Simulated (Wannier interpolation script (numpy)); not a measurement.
# Anomalous Hall conductivity of VAu₄

VAu₄, tetragonal, space group I4/m (No. 87), with a = 6.491 Å and c = 4.030 Å. The ferromagnetic state has a spin moment of 1.98 μB a primitive cell. The run is a PBE calculation with spin–orbit coupling in the unnamed code; Wannier functions (3 × 3 × 3 k-points) carry it to the 54 × 54 × 54 points of the sum, with Fermi occupations at 300 K. Moments lie along the c axis. Positive values count along the magnetisation (the majority spins point the other way).

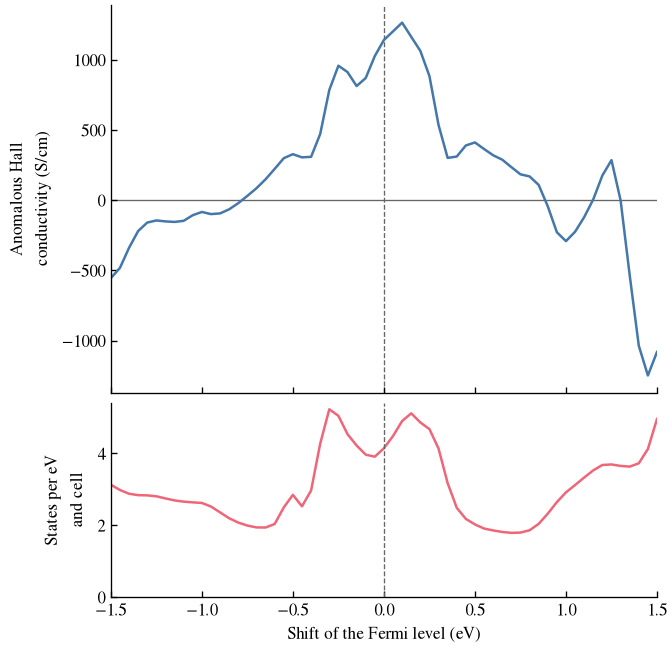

**What anomalous Hall conductivity does the plot give for the neutral crystal?** 1140 S/cm.

**Where does the curve lie farthest from zero?** At +0.10 eV, where it reaches 1270 S/cm.

**Would a small change of filling matter?** Yes: within ±0.1 eV the value runs from 871 to 1270 S/cm.

Quantum ESPRESSO, with its own potentials, gives 1180 S/cm for the same cell. Small kinks in the curve can come from the finite mesh. The shift moves the filling alone; the bands stay those of the pure crystal. Only the intrinsic part is computed, which comes from the bands of the perfect crystal; scattering at impurities adds to it in experiment.

Measured cost: 6.4 min on 8 threads of Arm Neoverse V2, shared host (Wannier interpolation script, sums over meshes up to 54×54×54, PBE, spin-orbit, VAu4, 5 atoms, k-mesh 3×3×3, cutoff 800 eV). The earlier runs whose files it reads are not counted.
